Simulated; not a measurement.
# Single-point calculation, with input and output: WS2

WS2 (R3m, 3 atoms in the cell), computed with DFT PBE, scalar-relativistic, plane waves, PAW, spin-polarised.

The structure derives from an entry of the Crystallography Open Database. Figures and captions count atoms from 1; the log counts them from 0 in places.

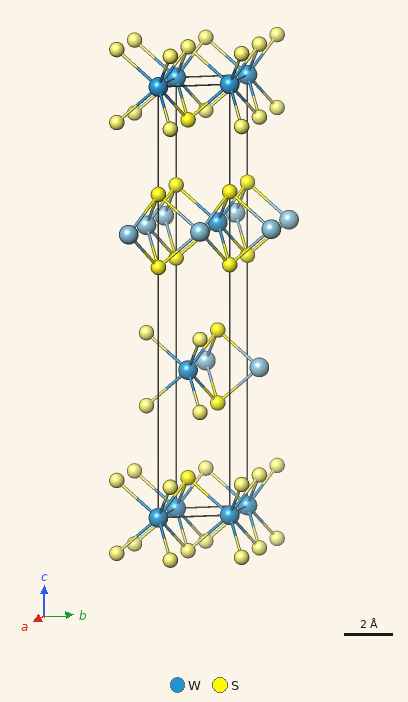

Fig. 1: The input geometry (ball-and-stick view of the cell 3 times as large as that of the calculation, set on its symmetry axes, seen slightly off an axis; neighbours outside the cell are drawn fainter).

### Input file
```yaml
crystal:
  lattice:
    - [1.5790001661, 0.911636171, 6.1633291484]
    - [-1.5790001661, 0.911636171, 6.1633291484]
    - [0.0, -1.8232723418, 6.1633291484]
  atoms:
    - { symbol: W, position: [0.0, 0.0, 0.0], spin: 2.0 }
    - { symbol: S, position: [0.7503, 0.7503, 0.7503] }
    - { symbol: S, position: [0.581, 0.581, 0.581] }
basis:
  ecutwfc: 420
  ecutrho_ratio: 4
kpoints:
  mp_grid: { grid: [12, 12, 12] }
hamiltonian:
  xc: pbe
scf:
  occupations: { method: gaussian, width: 0.05 }
output:
  forces: true
  stress: true
  eigenvalues: true
  populations: true
magnetization:
  spin_polarized: true
```

Machine: 4 threads of Intel Xeon @ 2.50GHz (Skylake/Cascade Lake), 189 GiB of memory available, shared host.

Command:
```bash
dft run input.yaml --threads 4 --pin off --max-ram 9216MiB --backend cpu --events-out ev --progress --plain --runs-dir out
```

### What the program printed
```
basis.fft_grid_basis auto: the FFT boxes are laid along the combinations [[1, 0, -1], [0, 1, -1], [0, 0, 1]] of the cell's own vectors, 3.158, 3.158 and 6.427 Å long. The dense box has 24×24×45 points. Along the cell's own vectors, as sized, it would have 45×45×45, 3.52 times as many. Of the 6 symmetry operations that the crystal satisfies within crystal.symmetry.tolerance (time reversal apart; of a slab, those that keep its plane) the dense box along the cell's own vectors carries 6, and the one as laid loses 4 of those. basis.fft_grid_basis: typed keeps the cell's own vectors: state it where this run's energies or levels are differenced outside the engine with another run's, or held beside a run that keeps those vectors.
Engine: dft, x86_64-unknown-linux-gnu
Pseudopotentials: kind: paw
Pseudopotential: W, paw, valence charge 14, recommended cutoff 420 eV (normal), W.paw
Pseudopotential: S, paw, valence charge 6, recommended cutoff 420 eV (normal), S.paw
Functional definition: PBE
  parameter kappa = 0.804
  parameter beta = 0.06672455060314922
  exchange = pbe_x(kappa = kappa, mu = beta*pi^2/3)
  correlation = pbe_c(beta = beta)
Crystal: 3 atoms, lattice volume = 53.232 Å³
Basis set: ecut = 420 eV, 1011 PW (Γ), FFT grids on a1−a3, a2−a3, a3, exchange–correlation on 48×48×90 points (8 copies of the dense FFT grid, shifted against one another)
Bands: 18, of which v1, the nominal top of the filled ones, is band 13 counted from 1 (12 counted from 0)
Symmetry: 6 space group operations
Space group: R3m (ITA 160), of the structure as read, at distance tolerance 3.8e-5 Å
Magnetic group: BNS 160.65 (UNI 1295), of the structure as read, at distance tolerance 3.8e-5 Å
k-points: 189 of 1728 (time reversal used)
Non-local potential: W, projectors of the file, l = 0: 3, l = 1: 2, l = 2: 2, l = 3: 1
Non-local potential: S, projectors of the file, l = 0: 2, l = 1: 2, l = 2: 2
PAW form: soft (Blöchl's): semilocal exchange-correlation on the pseudo side does not see the compensation charge
PAW one-centre angular grid: W, 590 points (default); XC on 64 Gauss nodes
PAW one-centre angular grid: S, 110 points (default); XC on 64 Gauss nodes
Initial density: superposition of atomic densities (chi_scale 0.1, normalization cell)
Starting moments: Σ|m| = 2 μB on 1 of 3 sites
Initial wavefunctions: pseudopotential atomic-orbital guess
Functional: x = pbe(κ = 0.804, μ = 0.2195149727645171), c = pbe(β = 0.06672455060314922)
SCF iter   1: F=—  HF=-12192.062461 eV  |F-HF|=—  |Δ(HF+E_count)|=         —  Δρ=5.17e-2 (↑5.17e-2 ↓3.52e-2)  dr2=1.31e0  dr2_m=6.77e-1  M=0.000 μB ∫|m|=0.226 μB  β_m=0.30  ethr=3.10e-3  ⟨swp⟩=6.0  Hψ=39582  notcnv=0
Mixer restart at iter 1: flushing history
preconditioner: auto → none  [insulator: Δε(μ)=0.723 eV  Ē_g=9.833 eV  σ=0.050 eV  W_gap=1.00  n_scr=16 (ndim 8)  ℏωp=21.6 eV  f_vac=0.001  D(μ)=0.00/eV (n_scr^D=0)  ε∞_Penn≈5.8]
SCF iter   2: F=—  HF=-12191.490119 eV  |F-HF|=—  |Δ(HF+E_count)|=   5.72e-1  Δρ=3.19e-2 (↑3.19e-2 ↓2.67e-2)  dr2=2.73e-1  dr2_m=3.39e-1  M=0.000 μB ∫|m|=0.180 μB  β_m=0.46  ethr=3.10e-3  ⟨swp⟩=2.6  Hψ=14291  notcnv=0  defer=378
SCF iter   3: F=—  HF=-12191.380515 eV  |F-HF|=—  |Δ(HF+E_count)|=   1.10e-1  Δρ=1.19e-2 (↑1.19e-2 ↓8.33e-3)  dr2=7.08e-2  dr2_m=4.19e-2  M=0.000 μB ∫|m|=0.092 μB  β_m=0.50  ethr=1.05e-3  ⟨swp⟩=2.4  Hψ=11144  notcnv=0  defer=378
SCF iter   4: F=—  HF=-12191.368088 eV  |F-HF|=—  |Δ(HF+E_count)|=   1.24e-2  Δρ=6.17e-3 (↑2.40e-3 ↓6.17e-3)  dr2=8.23e-2  dr2_m=6.00e-3  M=0.000 μB ∫|m|=0.050 μB  β_m=0.42  ethr=2.72e-4  ⟨swp⟩=3.2  Hψ=13320  notcnv=0  defer=378
SCF iter   5: F=—  HF=-12191.365978 eV  |F-HF|=—  |Δ(HF+E_count)|=   2.11e-3  Δρ=1.20e-3 (↑7.97e-4 ↓1.20e-3)  dr2=6.50e-4  dr2_m=4.30e-4  M=0.000 μB ∫|m|=0.025 μB  β_m=0.71  ethr=2.72e-4  ⟨swp⟩=2.6  Hψ=11218  notcnv=0  defer=378
SCF iter   6: F=—  HF=-12191.366656 eV  |F-HF|=—  |Δ(HF+E_count)|=   6.78e-4  Δρ=4.00e-4 (↑3.16e-4 ↓4.00e-4)  dr2=6.54e-4  dr2_m=2.66e-5  M=0.000 μB ∫|m|=0.007 μB  β_m=0.56  ethr=2.50e-6  ⟨swp⟩=2.5  Hψ=12390  notcnv=0  defer=378
SCF iter   7: F=—  HF=-12191.366564 eV  |F-HF|=—  |Δ(HF+E_count)|=   9.19e-5  Δρ=2.06e-4 (↑1.74e-4 ↓2.06e-4)  dr2=1.11e-4  dr2_m=1.10e-5  M=0.000 μB ∫|m|=0.005 μB  β_m=0.48  ethr=2.50e-6  ⟨swp⟩=2.0  Hψ=9224  notcnv=0  defer=378
SCF iter   8: F=—  HF=-12191.366554 eV  |F-HF|=—  |Δ(HF+E_count)|=   1.02e-5  Δρ=6.73e-5 (↑6.60e-5 ↓6.73e-5)  dr2=5.86e-6  dr2_m=1.75e-6  M=0.000 μB ∫|m|=0.002 μB  β_m=0.65  ethr=4.27e-7  ⟨swp⟩=2.4  Hψ=9247  notcnv=0  defer=378
SCF iter   9: F=—  HF=-12191.366555 eV  |F-HF|=—  |Δ(HF+E_count)|=   6.84e-7  Δρ=1.72e-5 (↑1.72e-5 ↓1.44e-5)  dr2=2.58e-7  dr2_m=9.50e-8  M=0.000 μB ∫|m|=0.000 μB  β_m=0.69  ethr=2.26e-8  ⟨swp⟩=2.0  Hψ=9961  notcnv=0  defer=378
SCF iter  10: F=—  HF=-12191.366555 eV  |F-HF|=—  |Δ(HF+E_count)|=   2.38e-7  Δρ=3.83e-6 (↑3.83e-6 ↓3.35e-6)  dr2=1.55e-8  dr2_m=4.64e-9  M=0.000 μB ∫|m|=0.000 μB  β_m=0.69  ethr=9.90e-10  ⟨swp⟩=2.0  Hψ=10281  notcnv=0  defer=378
SCF iter  11: F=—  HF=-12191.366555 eV  |F-HF|=—  |Δ(HF+E_count)|=   1.38e-8  Δρ=1.02e-6 (↑1.02e-6 ↓9.40e-7)  dr2=3.06e-10  dr2_m=4.04e-10  M=0.000 μB ∫|m|=0.000 μB  β_m=0.76  ethr=5.98e-11  ⟨swp⟩=2.4  Hψ=11056  notcnv=0  defer=378
SCF iter  12: F=—  HF=-12191.366555 eV  |F-HF|=—  |Δ(HF+E_count)|=  9.30e-10  Δρ=2.65e-7 (↑2.65e-7 ↓2.39e-7)  dr2=1.93e-11  dr2_m=2.71e-11  M=0.000 μB ∫|m|=0.000 μB  β_m=0.78  ethr=1.18e-12  ⟨swp⟩=2.7  Hψ=13696  notcnv=0  defer=378
SCF iter  13: F=-12191.366555 eV  HF=-12191.366555 eV  |F-HF|=4.91e-11  |Δ(HF+E_count)|=  5.64e-11  Δρ=1.15e-7 (↑1.00e-7 ↓1.15e-7)  dr2=5.35e-11  dr2_m=2.28e-12  M=0.000 μB ∫|m|=0.000 μB  ethr=1.00e-12  ⟨swp⟩=7.2  Hψ=24395  notcnv=0
SCF 1 converged in 13 iterations: F = -12191.366555 eV  dr2 = 5.35e-11
  greatest PAW one-centre occupation: 1.000 electrons in one spin orbital (limit 2), on the W atom at site 0 (counted from 0), in its partial waves of l = 0
```

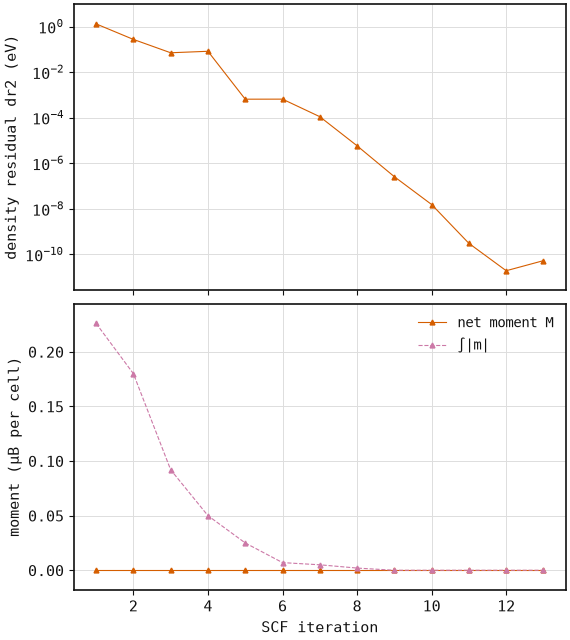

Fig. 2: Convergence of the self-consistent field: density residual dr2 and magnetic moment against the SCF iteration. The residual comes down, with one marked jump up, by a factor of about 3, at step 13. The net moment stays at 0.0 μB per cell, and ∫|m| falls to zero.

```
WARN: the starting moments were not kept: the SCF closed with an absolute magnetisation of 1.8e-6 μB, where they sum to 2 μB in size (1 site). That is at most 0.1 of that sum. Measured as dr2_m measures the in/out step, that magnetisation stands 3.4e-13 eV from none, at or under the dr2_threshold of 1.0e-7 eV: it is no larger than a step whose dr2_m would equal this threshold. The system may hold no moment; this SCF shows only that its start led to no more than that. To try another start: raise the starting moments (crystal.atoms[].spin, magnetization.per_species, magnetization.initial_magnetization, or on a non-collinear deck that types none of these the spinor_matrix: blocks that start its atoms; where the total moment is fixed, keep their sum and leave initial_magnetization as it is; typed ones take the place of any that the run laid by itself, positive ones on a crystal's lanthanoids without a Hubbard term where scf.initial_density.shell_occupations: [] is typed) or, if the notice of its spin-set hold's release reads "site moments contracting" or "site moments show no strong build", lengthen the hold (scf.mixing.spin_hold: { on: { confirm: 4 } }). Each may lead to a state that holds a moment. A second SCF, from the converged charge density, with the starting moments and any scf.initial_density.shell_occupations laid on it anew, would have followed, and was not run: the deck does not ask for one (magnetization.retry_lost_moments is false, the default). To let it run, set magnetization.retry_lost_moments: true and run the deck again, where that key's refused combinations let it; where memory then withholds it, that run's warning says so.
SCF converged after 13 iterations
Magnetization: 0.0000 μB (13.0000 up, 13.0000 down)
Absolute magnetization: 0.0000 μB (∫|ρ↑−ρ↓|, with the PAW one-centre terms)
Spin contamination: 0.0000 ħ² per cell (⟨S²⟩ above its minimum at these occupations)
Per-site moments (μB) at R_I (Å): [(3.4070905346699883e-8, 0.9861779356218022), (4.9222823242219715e-8, 0.9861779356218022), (-4.735720580325152e-8, 0.9962793650649895)]
Free energy (F): -12191.366555 eV
Harris-Foulkes:  -12191.366555 eV  (|F-HF|=4.91e-11)
Internal energy: -12191.366555 eV  (E = F + TS)
E sigma→0 (E₀):  -12191.366555 eV
Fermi energy:    12.266491 eV
--- Per-component energies (eV) ---
  E_band       = -186.624224
  E_kinetic    = 667.569467
  E_local      = -1756.897225  (includes V_loc(G=0)·N_el)
  E_nonlocal   = 57.426999
  E_hartree    = 698.086088
  E_xc         = -462.675009
  E_vxc        = -415.735431  (∫ρ·V_xc dr)
  E_paw        = -9763.196585  (= ΣΔE_a)
  E_vpaw       = -135.160441  (= ΣTr[D̂ρ^β])
  E_aug_tail   = -0.000062  (compensation charges beyond the density's cutoff)
  E_ewald      = -1631.680227
  E_smearing   = -0.000000  (= −TS)
  E_closure    = 0.000000  (closes the sum)
  Σ components = -12191.366555   (vs F -12191.366555, Δ=0.00e0)
--- Forces (eV/Å), atoms counted from 1 ---
  atom   1  W     -0.00000000    -0.00000000    -0.61030264
  atom   2  S      0.00000000     0.00000000     0.50895071
  atom   3  S      0.00000000     0.00000000     0.10135289
  max |Σ_I F_I| component: 9.61e-7 eV/Å
--- Stress (GPa, compression-positive) ---
        4.409969       0.000000       0.000000
        0.000000       4.409969       0.000000
        0.000000       0.000000       4.936641
  P = ⅓ Tr σ = 4.5855 GPa (45.855 kbar)
--- Band table (eV; the first three rows and the last of 378) ---
  k-point 0 ↑: bands = ["-62.8182", "-27.1219", "-26.9431", "-26.9431", "-3.9237", "-1.9299", "4.0931", "8.2065", "8.2065", "9.4559", "9.4559", "10.1764", "10.5542", "13.9417", "13.9417", "14.2857", "14.2857", "16.4509"]
  k-point 1 ↑: bands = ["-62.8169", "-27.1173", "-26.9681", "-26.9489", "-3.8042", "-1.8958", "4.2403", "7.9046", "8.3225", "8.9975", "9.2696", "10.2849", "10.6226", "13.8085", "14.0194", "14.0697", "14.2731", "16.9948"]
  k-point 2 ↑: bands = ["-62.8134", "-27.1050", "-27.0359", "-26.9647", "-3.4627", "-1.7982", "4.6404", "7.2051", "8.2094", "8.6205", "8.8606", "10.1810", "10.5362", "13.2790", "13.9274", "14.1480", "14.6805", "18.0829"]
  k-point 188 ↓: bands = ["-62.8182", "-27.1220", "-26.9431", "-26.9431", "-3.7012", "-2.3560", "5.1233", "7.9091", "8.1908", "8.1908", "9.4886", "9.4886", "11.7608", "14.0523", "14.0523", "14.1300", "14.1300", "16.6626"]
--- Löwdin populations: 3 sites ---
  site symbol       q [e]    m [muB]
     0      W     13.5483     0.0000
     1      S      6.1008     0.0000
     2      S      6.1151    -0.0000
  spilling = 0.009067 (of n_electrons = 26.000000)
```

### File populations.tsv
```
# site	symbol	l	j	q_up	q_dn
# orbitals = lowdin
# n_electrons = 26.000000
# spilling = 0.009067
0	W	0_5S	-	0.988228	0.988228
0	W	0_6S	-	0.301382	0.301382
0	W	1_5P	-	2.997884	2.997884
0	W	2_5D	-	2.486679	2.486679
1	S	0_3S	-	0.886391	0.886391
1	S	1_3P	-	2.163991	2.163990
2	S	0_3S	-	0.892370	0.892370
2	S	1_3P	-	2.165204	2.165204
```

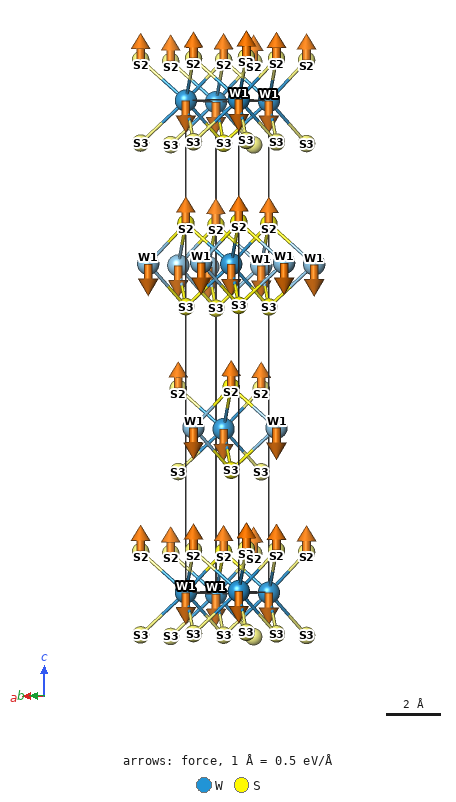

Fig. 3: Forces on the atoms as orange arrows (ball-and-stick view of the cell 3 times as large as that of the calculation, set on its symmetry axes, seen at an oblique angle; neighbours outside the cell are drawn fainter; atoms are numbered from 1 in the order of the input). The largest act on W1 (0.61 eV/Å); S2 (0.51 eV/Å). The geometry is not a stationary point of this energy.

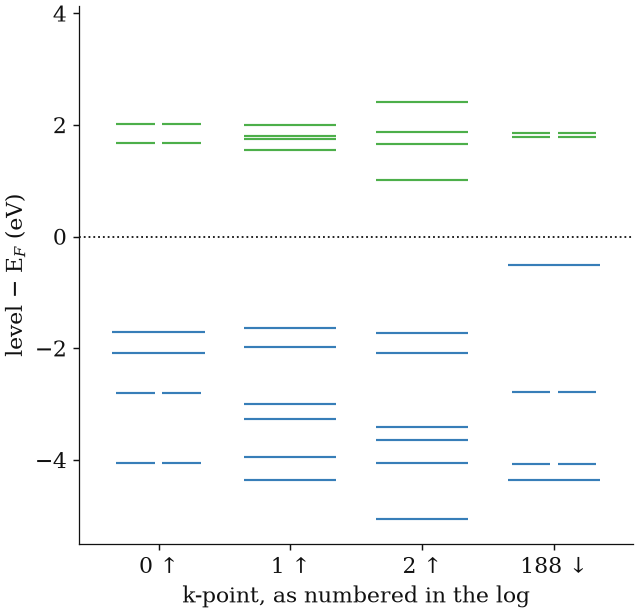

Fig. 4: Kohn–Sham levels near the Fermi level (dotted) at the few k-points that the log prints; levels within 0.02 eV of each other stand side by side. Among these points the highest filled and lowest empty levels are 1.52 eV apart; the gap on the full mesh, 1.02 eV, has an edge at a point that isn't printed.

### Results in brief

```tsv
quantity	value
outcome	converged
space group (tolerance 0.01 Å)	R3m (160)
electrons treated	26
free energy	−12191.3666 eV
Fermi energy	12.266 eV
gap on the k-point mesh	1.02 eV
net moment of the cell	0.00 μB
integrated absolute moment	0.00 μB
pressure	4.59 GPa
largest force (length of the vector)	0.610 eV/Å
wall time	34 s (CPU time 1.9 min)
peak memory	0.68 GiB
```

### Notes

Warnings of the run: some starting moments were not kept. Spin–orbit coupling is left out, which matters for W.
